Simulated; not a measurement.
# HfOs: from a guess to a relaxed structure

Aim: relax a trial structure of HfOs and see where it ends.

Program: an electronic-structure code. Level of theory: DFT PBE, scalar-relativistic, plane waves, PAW. These are calculated values, not measurements.

## (1) The structure to begin with

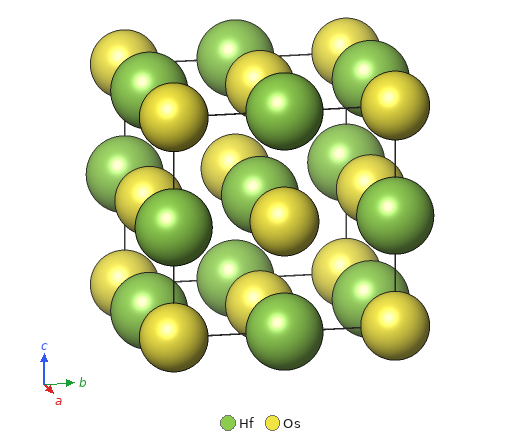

Start, viewed slightly off an axis; hafnium green, osmium yellow. Atoms on the faces are drawn again on the opposite ones. The cell drawn here is the conventional one.

Coordinates:

```cif
data_structure
_symmetry_space_group_name_H-M 'Fm-3m'
_symmetry_Int_Tables_number 225
_cell_length_a 5.0812
_cell_length_b 5.0812
_cell_length_c 5.0812
_cell_angle_alpha 90.000
_cell_angle_beta 90.000
_cell_angle_gamma 90.000
_cell_volume 131.19
loop_
_atom_site_label
_atom_site_type_symbol
_atom_site_symmetry_multiplicity
_atom_site_Wyckoff_symbol
_atom_site_fract_x
_atom_site_fract_y
_atom_site_fract_z
_atom_site_occupancy
Hf1 Hf 4 b 0.50000 0.00000 0.00000 1
Os1 Os 4 a 0.00000 0.00000 0.00000 1
```

Recipe of the guess: species swapped into a database cell of TmTe (Fm-3m, No. 225), with Hf on the Tm sites and Os on the Te sites. The dimensions are guesses.

## (2) The guess as it stands, on a coarse mesh

Contents of input.yaml:

```yaml
crystal:
  lattice:
    - [0.0, 2.54060605, 2.54060605]
    - [2.54060605, 0.0, 2.54060605]
    - [2.54060605, 2.54060605, 0.0]
  atoms:
    - { symbol: Hf, position: [0.5, 0.5, 0.5] }
    - { symbol: Os, position: [0.0, 0.0, 0.0] }
basis:
  ecutwfc: 420
kpoints:
  mp_grid: { grid: [6, 6, 6] }
hamiltonian:
  xc: pbe
scf:
  occupations: { method: gaussian, width: 0.1 }
  lower_state_search: "off"
output:
  forces: true
  stress: true
  eigenvalues: true
```

Launch:

```sh
$ dft run input.yaml --threads 1 --pin off --max-ram 2560MiB --backend cpu --events-out ev --progress --plain --runs-dir out
```

Standard output (excerpt; [...] marks lines left out):

```text
Warning: RAYON_NUM_THREADS=1 ignored (pool sized by the plan → 1); use --threads N
[...]
Pseudopotentials: kind: paw
Pseudopotential: Hf, paw, valence charge 26, recommended cutoff 420 eV (normal), Hf.paw
Pseudopotential: Os, paw, valence charge 16, recommended cutoff 420 eV (normal), Os.paw
Functional definition: PBE
[...]
Crystal: 2 atoms, lattice volume = 32.798 Å³
Basis set: ecut = 420 eV, 645 PW (Γ), exchange–correlation on 50×50×50 points (8 copies of the dense FFT grid, shifted against one another)
Bands: 26, of which v1, the nominal top of the filled ones, is band 21 counted from 1 (20 counted from 0)
Symmetry: 48 space group operations
Space group: Fm-3m (ITA 225), of the structure as read, at distance tolerance 3.2e-5 Å
k-points: 16 of 216
[...]
SCF iter   1: F=—  HF=-27104.438296 eV  |F-HF|=—  |Δ(HF+E_count)|=         —  Δρ=5.04e-3  dr2=3.42e-3  ethr=1.77e-3  ⟨swp⟩=5.1  Hψ=1502  notcnv=0
[...]
SCF iter   7: F=-27104.438550 eV  HF=-27104.438550 eV  |F-HF|=1.16e-8  |Δ(HF+E_count)|=   4.46e-8  Δρ=3.32e-6  dr2=1.88e-9  ethr=2.38e-10  ⟨swp⟩=6.4  Hψ=1662  notcnv=0
[...]
SCF converged after 7 iterations
Free energy (F): -27104.438550 eV
[...]
E sigma→0 (E₀):  -27104.432532 eV
Entropy (-TS):   -0.012035 eV (-6.018 meV/atom)
Fermi energy:    24.109900 eV
[...]
--- Forces (eV/Å), atoms counted from 1 ---
  atom   1  Hf     0.00000000    -0.00000000    -0.00000000
  atom   2  Os    -0.00000000    -0.00000000    -0.00000000
[...]
--- Stress (GPa, compression-positive) ---
       42.360829      -0.000000       0.000000
       -0.000000      42.360829       0.000000
        0.000000       0.000000      42.360829
  P = ⅓ Tr σ = 42.3608 GPa (423.608 kbar)
--- Band table (eV; the first three rows and the last of 16) ---
  k-point 0: bands = ["-60.7496", "-36.9647", "-20.3778", "-20.3778", "-20.3778", "-5.6700", "-5.6700", "-5.6700", "13.0906", "13.1171", "13.1171", "13.1171", "13.1354", "13.1354", "13.1354", "15.8099", "19.8326", "19.8326", "20.1270", "20.1270", "20.1270", "30.6834", "30.6834", [...]
[...]
```

Wall time 0.87 s (1 thread of Arm Neoverse V2, shared host); peak memory 0.29 GiB.

From the probe: pressure 42.4 GPa, largest force 0.00 eV/Å, gap on this mesh none (metal). A guess like this is first relaxed loosely on the coarse mesh.

## (3) A loose first relaxation

Changes to input.yaml since step 2:

```diff
@@ -21 +21,6 @@
   eigenvalues: true
+relax:
+  adjacent_minimum: "off"
+  f_tol: 0.04
+  max_steps: 70
+  cell: { stress_tol: 0.4 }
```

Launch:

```sh
$ dft run input.yaml --threads 1 --pin off --max-ram 2560MiB --backend cpu --events-out ev --progress --plain --runs-dir out
```

Standard output:

```text
Warning: RAYON_NUM_THREADS=1 ignored (pool sized by the plan → 1); use --threads N
Engine: dft, aarch64-unknown-linux-gnu
[... 4 set-up lines as earlier in the session ...]
  parameter kappa = 0.804
  parameter beta = 0.06672455060314922
  exchange = pbe_x(kappa = kappa, mu = beta*pi^2/3)
  correlation = pbe_c(beta = beta)
Crystal: 2 atoms, lattice volume = 32.798 Å³
Basis set: ecut = 420 eV, 645 PW (Γ), exchange–correlation on 50×50×50 points (8 copies of the dense FFT grid, shifted against one another)
Bands: 26, of which v1, the nominal top of the filled ones, is band 21 counted from 1 (20 counted from 0)
[... 2 set-up lines as earlier in the session ...]
k-points: 16 of 216
Non-local potential: Hf, projectors of the file, l = 0: 3, l = 1: 2, l = 2: 2, l = 3: 3
Non-local potential: Os, projectors of the file, l = 0: 3, l = 1: 2, l = 2: 2, l = 3: 1
PAW form: soft (Blöchl's): semilocal exchange-correlation on the pseudo side does not see the compensation charge
PAW one-centre angular grid: Hf, 590 points (default); XC on 64 Gauss nodes
PAW one-centre angular grid: Os, 590 points (default); XC on 64 Gauss nodes
Initial density: superposition of atomic densities (neutral atoms: chi_scale 0, normalization atom), corrected by the library's trained network
Initial wavefunctions: pseudopotential atomic-orbital guess
Functional: x = pbe(κ = 0.804, μ = 0.2195149727645171), c = pbe(β = 0.06672455060314922)
SCF iter   1: F=—  HF=-27104.438296 eV  |F-HF|=—  |Δ(HF+E_count)|=         —  Δρ=5.04e-3  dr2=3.42e-3  ethr=1.77e-3  ⟨swp⟩=5.1  Hψ=1502  notcnv=0
preconditioner: auto → Kerker (q_TF=auto, 2.843 Å⁻¹)  [metal: Δε(μ)=0.020 eV  Ē_g=15.331 eV  σ=0.100 eV  W_gap=0.11  n_scr=14 (ndim 8)  ℏωp=36.7 eV  f_vac=0.000  D(μ)=2.36/eV (n_scr^D=26)]
SCF iter   2: F=—  HF=-27104.438571 eV  |F-HF|=—  |Δ(HF+E_count)|=   2.74e-4  Δρ=2.76e-3  dr2=1.08e-3  ethr=8.15e-6  ⟨swp⟩=2.2  Hψ=769  notcnv=0
SCF iter   3: F=—  HF=-27104.438619 eV  |F-HF|=—  |Δ(HF+E_count)|=   4.80e-5  Δρ=4.75e-4  dr2=9.13e-5  ethr=2.57e-6  ⟨swp⟩=2.2  Hψ=652  notcnv=0  defer=1
SCF iter   4: F=—  HF=-27104.438558 eV  |F-HF|=—  |Δ(HF+E_count)|=   6.09e-5  Δρ=3.17e-4  dr2=3.26e-5  ethr=2.17e-7  ⟨swp⟩=2.1  Hψ=703  notcnv=0
SCF iter   5: F=—  HF=-27104.438551 eV  |F-HF|=—  |Δ(HF+E_count)|=   6.37e-6  Δρ=1.01e-4  dr2=2.13e-6  ethr=7.76e-8  ⟨swp⟩=2.1  Hψ=655  notcnv=0
SCF iter   6: F=—  HF=-27104.438550 eV  |F-HF|=—  |Δ(HF+E_count)|=   1.24e-6  Δρ=2.37e-5  dr2=1.15e-7  ethr=5.08e-9  ⟨swp⟩=2.8  Hψ=791  notcnv=0
SCF iter   7: F=-27104.438550 eV  HF=-27104.438550 eV  |F-HF|=1.16e-8  |Δ(HF+E_count)|=   4.46e-8  Δρ=3.32e-6  dr2=1.88e-9  ethr=2.38e-10  ⟨swp⟩=6.4  Hψ=1662  notcnv=0
SCF 1 converged in 7 iterations: F = -27104.438550 eV  dr2 = 1.88e-9
relax step   1: F+E_penalty+E_count = -27104.43855009 eV  Δ(F+E_penalty+E_count) = +0.000e0 eV  max|allowed force component| = 3.905e-29 eV/Å  Δτ_max = 0.0000 Å  P = +42.361 GPa  Ω = 32.798 Å³  (7 SCF iters, dr2 threshold 1.00e-7 eV, accepted)
Crystal: 2 atoms, lattice volume = 37.832 Å³
Basis set: ecut = 420 eV, 725 PW (Γ), exchange–correlation on 50×50×50 points (8 copies of the dense FFT grid, shifted against one another)
Initial density: handed on by an earlier stage of this run
Initial wavefunctions: those handed on with the density
iter 1 solved again at ethr=2.65e-4 eV; its pass at ethr=3.10e-3 eV (dr2=1.11e-1 eV) is discarded
SCF iter   1: F=—  HF=-27105.161177 eV  |F-HF|=—  |Δ(HF+E_count)|=         —  Δρ=1.33e-2  dr2=1.10e-1  ethr=2.65e-4  ⟨swp⟩=1.9  Hψ=2338  notcnv=0
preconditioner: auto → none  [insulator: Δε(μ)=0.255 eV  Ē_g=14.815 eV  σ=0.100 eV  W_gap=0.53  n_scr=14 (ndim 8)  ℏωp=34.2 eV  f_vac=0.000  D(μ)=2.67/eV (n_scr^D=26)  ε∞_Penn≈6.3]
SCF iter   2: F=—  HF=-27105.145276 eV  |F-HF|=—  |Δ(HF+E_count)|=   1.59e-2  Δρ=6.25e-3  dr2=2.42e-2  ethr=2.61e-4  ⟨swp⟩=1.2  Hψ=423  notcnv=0
SCF iter   3: F=—  HF=-27105.142058 eV  |F-HF|=—  |Δ(HF+E_count)|=   3.22e-3  Δρ=6.65e-4  dr2=2.18e-4  ethr=5.76e-5  ⟨swp⟩=2.1  Hψ=556  notcnv=0
SCF iter   4: F=—  HF=-27105.142011 eV  |F-HF|=—  |Δ(HF+E_count)|=   4.68e-5  Δρ=4.69e-4  dr2=8.57e-5  ethr=5.20e-7  ⟨swp⟩=2.2  Hψ=754  notcnv=0
SCF iter   5: F=—  HF=-27105.142001 eV  |F-HF|=—  |Δ(HF+E_count)|=   1.06e-5  Δρ=1.67e-4  dr2=1.80e-5  ethr=2.04e-7  ⟨swp⟩=2.0  Hψ=659  notcnv=0
SCF iter   6: F=—  HF=-27105.141998 eV  |F-HF|=—  |Δ(HF+E_count)|=   2.61e-6  Δρ=5.49e-5  dr2=2.00e-6  ethr=4.27e-8  ⟨swp⟩=1.9  Hψ=509  notcnv=0
SCF iter   7: F=-27105.141998 eV  HF=-27105.141998 eV  |F-HF|=2.54e-8  |Δ(HF+E_count)|=   2.88e-7  Δρ=6.90e-6  dr2=2.40e-8  ethr=4.76e-10  ⟨swp⟩=4.0  Hψ=1899  notcnv=0
SCF 2 converged in 7 iterations: F = -27105.141998 eV  dr2 = 2.40e-8
relax step   2: F+E_penalty+E_count = -27105.14199781 eV  Δ(F+E_penalty+E_count) = -7.034e-1 eV  max|allowed force component| = 3.379e-29 eV/Å  Δτ_max = 0.0000 Å  P = +6.662 GPa  Ω = 37.832 Å³  energy of the carried Pulay correction = -3.087e-3 eV  (7 SCF iters, dr2 threshold 2.00e-7 eV, accepted)
Crystal: 2 atoms, lattice volume = 38.946 Å³
Basis set: ecut = 420 eV, 749 PW (Γ), exchange–correlation on 50×50×50 points (8 copies of the dense FFT grid, shifted against one another)
iter 1 solved again at ethr=1.21e-5 eV; its pass at ethr=3.10e-3 eV (dr2=5.07e-3 eV) is discarded
SCF iter   1: F=—  HF=-27105.170256 eV  |F-HF|=—  |Δ(HF+E_count)|=         —  Δρ=2.90e-3  dr2=5.58e-3  ethr=1.21e-5  ⟨swp⟩=2.0  Hψ=2283  notcnv=0
preconditioner: auto → none  [insulator: Δε(μ)=0.225 eV  Ē_g=14.786 eV  σ=0.100 eV  W_gap=0.63  n_scr=14 (ndim 8)  ℏωp=33.7 eV  f_vac=0.000  D(μ)=2.94/eV (n_scr^D=26)  ε∞_Penn≈6.2]
SCF iter   2: F=—  HF=-27105.169477 eV  |F-HF|=—  |Δ(HF+E_count)|=   7.79e-4  Δρ=1.34e-3  dr2=1.19e-3  ethr=1.21e-5  ⟨swp⟩=1.2  Hψ=423  notcnv=0
SCF iter   3: F=—  HF=-27105.169331 eV  |F-HF|=—  |Δ(HF+E_count)|=   1.46e-4  Δρ=1.38e-4  dr2=7.50e-6  ethr=2.83e-6  ⟨swp⟩=2.2  Hψ=613  notcnv=0
SCF iter   4: F=—  HF=-27105.169329 eV  |F-HF|=—  |Δ(HF+E_count)|=   1.89e-6  Δρ=1.16e-4  dr2=4.91e-6  ethr=1.79e-8  ⟨swp⟩=2.3  Hψ=797  notcnv=0
SCF iter   5: F=—  HF=-27105.169329 eV  |F-HF|=—  |Δ(HF+E_count)|=   2.16e-7  Δρ=6.15e-5  dr2=2.64e-6  ethr=1.17e-8  ⟨swp⟩=2.0  Hψ=670  notcnv=0
SCF iter   6: F=—  HF=-27105.169328 eV  |F-HF|=—  |Δ(HF+E_count)|=   4.38e-7  Δρ=2.93e-5  dr2=5.94e-7  ethr=6.29e-9  ⟨swp⟩=1.2  Hψ=422  notcnv=0
SCF iter   7: F=-27105.169328 eV  HF=-27105.169328 eV  |F-HF|=2.74e-8  |Δ(HF+E_count)|=   1.11e-7  Δρ=5.51e-6  dr2=2.21e-8  ethr=4.76e-10  ⟨swp⟩=4.4  Hψ=1530  notcnv=0
SCF 3 converged in 7 iterations: F = -27105.169328 eV  dr2 = 2.21e-8
relax step   3: F+E_penalty+E_count = -27105.16932836 eV  Δ(F+E_penalty+E_count) = -2.733e-2 eV  max|allowed force component| = 1.599e-28 eV/Å  Δτ_max = 0.0000 Å  P = +1.499 GPa  Ω = 38.946 Å³  energy of the carried Pulay correction = -3.712e-3 eV  (7 SCF iters, dr2 threshold 2.00e-7 eV, accepted)
Crystal: 2 atoms, lattice volume = 39.282 Å³
iter 1 solved again at ethr=1.10e-6 eV; its pass at ethr=3.10e-3 eV (dr2=4.61e-4 eV) is discarded
SCF iter   1: F=—  HF=-27105.170869 eV  |F-HF|=—  |Δ(HF+E_count)|=         —  Δρ=8.78e-4  dr2=5.22e-4  ethr=1.10e-6  ⟨swp⟩=2.2  Hψ=2013  notcnv=0
preconditioner: auto → none  [insulator: Δε(μ)=0.202 eV  Ē_g=14.776 eV  σ=0.100 eV  W_gap=0.57  n_scr=14 (ndim 8)  ℏωp=33.5 eV  f_vac=0.000  D(μ)=2.98/eV (n_scr^D=26)  ε∞_Penn≈6.1]
SCF iter   2: F=—  HF=-27105.170796 eV  |F-HF|=—  |Δ(HF+E_count)|=   7.27e-5  Δρ=3.92e-4  dr2=1.01e-4  ethr=1.10e-6  ⟨swp⟩=1.2  Hψ=423  notcnv=0
SCF iter   3: F=—  HF=-27105.170790 eV  |F-HF|=—  |Δ(HF+E_count)|=   6.82e-6  Δρ=5.44e-5  dr2=9.89e-7  ethr=2.41e-7  ⟨swp⟩=2.0  Hψ=612  notcnv=0
SCF iter   4: F=—  HF=-27105.170786 eV  |F-HF|=—  |Δ(HF+E_count)|=   3.14e-6  Δρ=3.00e-5  dr2=1.53e-7  ethr=2.35e-9  ⟨swp⟩=3.0  Hψ=964  notcnv=0
iter 5 did not close the SCF: its close was put off for the readings that it lacked (scf_convergence_deferred on its scf_iter line)
SCF iter   5: F=-27105.170786 eV  HF=-27105.170786 eV  |F-HF|=1.67e-7  |Δ(HF+E_count)|=   7.20e-8  Δρ=1.55e-5  dr2=1.49e-7  ethr=3.63e-10  ⟨swp⟩=2.0  Hψ=754  notcnv=0
SCF iter   6: F=-27105.170786 eV  HF=-27105.170786 eV  |F-HF|=2.27e-8  |Δ(HF+E_count)|=   3.93e-8  Δρ=5.46e-6  dr2=1.84e-8  ethr=3.55e-10  ⟨swp⟩=3.1  Hψ=1534  notcnv=0
SCF 4 converged in 6 iterations: F = -27105.170786 eV  dr2 = 1.84e-8
relax step   4: F+E_penalty+E_count = -27105.17078643 eV  Δ(F+E_penalty+E_count) = -1.458e-3 eV  max|allowed force component| = 1.413e-29 eV/Å  Δτ_max = 0.0000 Å  P = +0.079 GPa  Ω = 39.282 Å³  energy of the carried Pulay correction = -3.896e-3 eV  (6 SCF iters, dr2 threshold 2.00e-7 eV, accepted)
Basis set: ecut = 420 eV, 749 PW (Γ), exchange–correlation on 54×54×54 points (8 copies of the dense FFT grid, shifted against one another)
Initial wavefunctions: pseudopotential atomic-orbital guess (no wavefunctions were taken with the density)
iter 1 solved again at ethr=5.62e-8 eV; its pass at ethr=3.10e-3 eV (dr2=2.36e-5 eV) is discarded
SCF iter   1: F=—  HF=-27105.173732 eV  |F-HF|=—  |Δ(HF+E_count)|=         —  Δρ=9.21e-4  dr2=1.27e-5  ethr=5.62e-8  ⟨swp⟩=3.1  Hψ=2693  notcnv=0
preconditioner: auto → none  [insulator: Δε(μ)=0.197 eV  Ē_g=14.781 eV  σ=0.100 eV  W_gap=0.56  n_scr=14 (ndim 8)  ℏωp=33.5 eV  f_vac=0.000  D(μ)=2.99/eV (n_scr^D=26)  ε∞_Penn≈6.1]
SCF iter   2: F=—  HF=-27105.174301 eV  |F-HF|=—  |Δ(HF+E_count)|=   5.69e-4  Δρ=4.58e-4  dr2=2.90e-6  ethr=3.02e-8  ⟨swp⟩=2.0  Hψ=535  notcnv=0
SCF iter   3: F=—  HF=-27105.174489 eV  |F-HF|=—  |Δ(HF+E_count)|=   1.89e-4  Δρ=9.95e-5  dr2=2.37e-7  ethr=6.90e-9  ⟨swp⟩=2.1  Hψ=631  notcnv=0
SCF iter   4: F=—  HF=-27105.174498 eV  |F-HF|=—  |Δ(HF+E_count)|=   8.39e-6  Δρ=1.07e-5  dr2=7.51e-9  ethr=5.64e-10  ⟨swp⟩=2.1  Hψ=730  notcnv=0
iter 5 did not close the SCF: its close was put off for the readings that it lacked (scf_convergence_deferred on its scf_iter line)
SCF iter   5: F=-27105.174498 eV  HF=-27105.174498 eV  |F-HF|=6.80e-10  |Δ(HF+E_count)|=   7.47e-8  Δρ=1.85e-6  dr2=3.73e-10  ethr=1.79e-11  ⟨swp⟩=2.1  Hψ=717  notcnv=0
SCF iter   6: F=-27105.174498 eV  HF=-27105.174498 eV  |F-HF|=3.64e-12  |Δ(HF+E_count)|=  7.97e-10  Δρ=1.86e-7  dr2=4.64e-12  ethr=1.00e-12  ⟨swp⟩=3.0  Hψ=1478  notcnv=0
SCF 5 converged in 6 iterations: F = -27105.174498 eV  dr2 = 4.64e-12
relax step   5: F+E_penalty+E_count = -27105.17449779 eV  Δ(F+E_penalty+E_count) = -3.711e-3 eV  max|allowed force component| = 2.853e-29 eV/Å  Δτ_max = 0.0000 Å  P = +0.149 GPa  Ω = 39.282 Å³  stress off target by 1.49e-1 GPa  SCF on the basis re-selected at this cell (its energy is not comparable with the rows above)  (6 SCF iters)
basis re-selected at this cell: Δ(F+E_penalty+E_count) = -3.711e-3 eV, ΔP = +0.070 GPa vs the last step (what re-selecting the basis moved, of the pressure what is left beyond the Pulay correction that the steps carried, after the strain that the cell walked since its last selection, with what the two solves' SCF thresholds leave and, on support functions, any second-order correction that the steps lacked; it is no measure of the basis error at this ecutwfc). The dense FFT grid was sized anew with the basis: this SCF ran on 27×27×27 points, the steps before it on 25×25×25, so part of this shift can come from that change (see relax.cell in the input reference). This SCF's stress stands 1.49e-1 GPa from its target on what of the cell is left free (relax.cell.stress_tol is 4.00e-1 GPa) and its largest allowed force component is 2.85e-29 eV/Å (relax.f_tol is 4.00e-2 eV/Å): within both
SCF converged after 6 iterations
Free energy (F): -27105.174498 eV
Harris-Foulkes:  -27105.174498 eV  (|F-HF|=3.64e-12)
Internal energy: -27105.159553 eV  (E = F + TS)
E sigma→0 (E₀):  -27105.167026 eV
Entropy (-TS):   -0.014944 eV (-7.472 meV/atom)
Fermi energy:    19.586409 eV
--- Per-component energies (eV) ---
  E_band       = -106.024636
  E_kinetic    = 989.603178
  E_local      = -6352.506211  (includes V_loc(G=0)·N_el)
  E_nonlocal   = -1243.942953
  E_hartree    = 2919.983482
  E_xc         = -566.590697
  E_vxc        = -549.880456  (∫ρ·V_xc dr)
  E_paw        = -15940.617398  (= ΣΔE_a)
  E_vpaw       = 1210.734937  (= ΣTr[D̂ρ^β])
  E_aug_tail   = -0.000062  (compensation charges beyond the density's cutoff)
  E_ewald      = -6911.088893
  E_smearing   = -0.014944  (= −TS)
  E_closure    = -0.000000  (closes the sum)
  Σ components = -27105.174498   (vs F -27105.174498, Δ=0.00e0)
--- Forces (eV/Å), atoms counted from 1 ---
  atom   1  Hf     0.00000000     0.00000000     0.00000000
  atom   2  Os    -0.00000000     0.00000000     0.00000000
  max |Σ_I F_I| component: 6.49e-29 eV/Å
--- Stress (GPa, compression-positive) ---
        0.149239      -0.000000       0.000000
        0.000000       0.149239      -0.000000
        0.000000       0.000000       0.149239
  P = ⅓ Tr σ = 0.1492 GPa (1.492 kbar)
--- Band table (eV; the first three rows and the last of 16) ---
  k-point 0: bands = ["-65.2388", "-41.9250", "-24.7658", "-24.7658", "-24.7658", "-10.5626", "-10.5626", "-10.5626", "8.0987", "8.1196", "8.1196", "8.1196", "8.1271", "8.1271", "8.1271", "12.0867", "16.2305", "16.2305", "16.5935", "16.5935", "16.5935", "24.9695", "24.9695", "24.9695", "27.5509", "27.6957"]
  k-point 1: bands = ["-65.2386", "-41.9245", "-24.7687", "-24.7660", "-24.7660", "-10.6024", "-10.5767", "-10.5767", "8.1011", "8.1163", "8.1174", "8.1174", "8.1219", "8.1219", "8.1273", "12.7259", "16.5870", "16.6063", "16.6063", "16.9651", "16.9651", "23.9185", "24.3531", "24.3531", "25.7392", "25.7392"]
  k-point 2: bands = ["-65.2383", "-41.9235", "-24.7744", "-24.7664", "-24.7664", "-10.6807", "-10.6049", "-10.6049", "8.1031", "8.1092", "8.1092", "8.1129", "8.1161", "8.1161", "8.1277", "14.4414", "16.6641", "17.5757", "17.5757", "18.0092", "18.0092", "21.7240", "22.2590", "22.2590", "23.9223", "23.9223"]
  k-point 15: bands = ["-65.2379", "-41.9206", "-24.7911", "-24.7827", "-24.7715", "-10.6410", "-10.6339", "-10.6134", "8.1099", "8.1128", "8.1137", "8.1149", "8.1170", "8.1215", "8.1232", "15.8375", "16.1820", "17.0616", "17.6004", "17.8745", "19.6582", "21.3583", "21.7936", "23.2169", "23.8492", "24.3740"]
--- Relaxed structure (4 steps of the walk, 4 accepted, 1 SCFs on fresh bases) ---
  F+E_penalty+E_count = -27105.17449779 eV   max|allowed force component| = 2.853e-29 eV/Å   (the final SCF, on the basis selected at the relaxed cell)
  cell:  # Å, volume = 39.2819 Å³
    - [-6.162215552283103e-34, 2.6980752778630936, 2.6980752778630936]
    - [2.6980752778630936, 6.560291492353074e-34, 2.6980752778630936]
    - [2.6980752778630936, 2.6980752778630936, -1.8200031979998933e-33]
  atoms:
    - { symbol: Hf, position: [0.5, 0.5, 0.5] }
    - { symbol: Os, position: [-8.686095697129251e-36, 9.475740760515052e-36, 3.000651240868017e-35] }
```

It took 4.5 s on 1 thread of Arm Neoverse V2, shared host; peak memory 0.32 GiB.

Step by step:

| step | energy from step 1 (eV/cell) | largest force component (eV/Å) | pressure (GPa) | volume (Å³) |
| --- | --- | --- | --- | --- |
| 1 | 0.0000 | 0.0000 | 42.36 | 32.80 |
| 2 | -0.7034 | 0.0000 | 6.66 | 37.83 |
| 3 | -0.7308 | 0.0000 | 1.50 | 38.95 |
| 4 | -0.7322 | 0.0000 | 0.08 | 39.28 |
| 5 | -0.7359 | 0.0000 | 0.15 | 39.28 |

Step 1 is the start. Step 5 repeats the geometry before it on a plane-wave basis chosen anew for that cell, so its energy need not be comparable with the rows above.

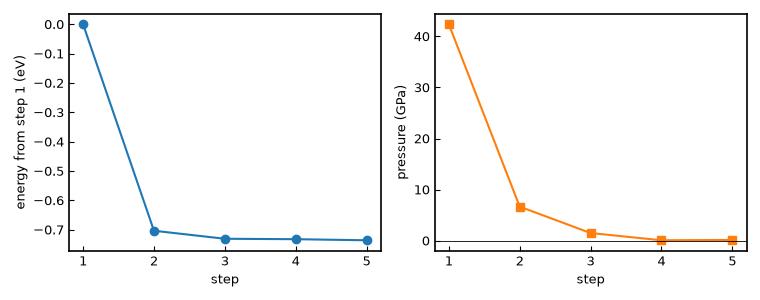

Energy and pressure along the relaxation.

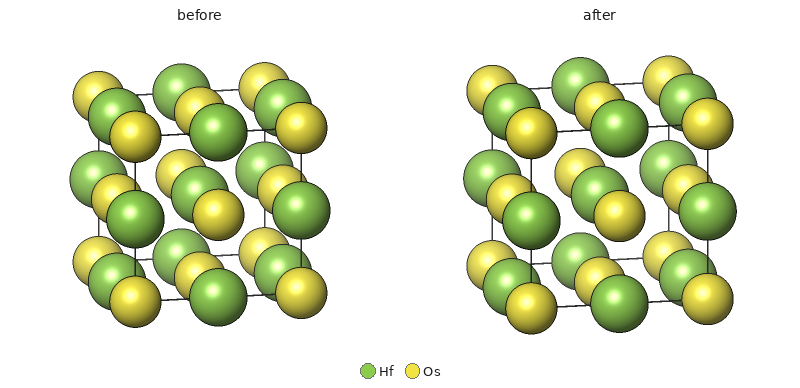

The structure before (left) and after (right) the relaxation, drawn at the same scale.

Lengths and angles in the start's conventional setting:

|  | before | after | change |
| --- | --- | --- | --- |
| a (Å) | 5.081 | 5.396 | +6.2 % |
| b (Å) | 5.081 | 5.396 | +6.2 % |
| c (Å) | 5.081 | 5.396 | +6.2 % |
| volume (Å³/atom) | 16.40 | 19.64 | +19.8 % |
| shortest distance (Å) | 2.541 | 2.698 | +6.2 % |
| space group (0.01 Å) | Fm-3m | Fm-3m | same |

Forces and stress were held to the start's 48 operations: a distortion of lower symmetry was not tested.

(Continued in part 2 of 2.)
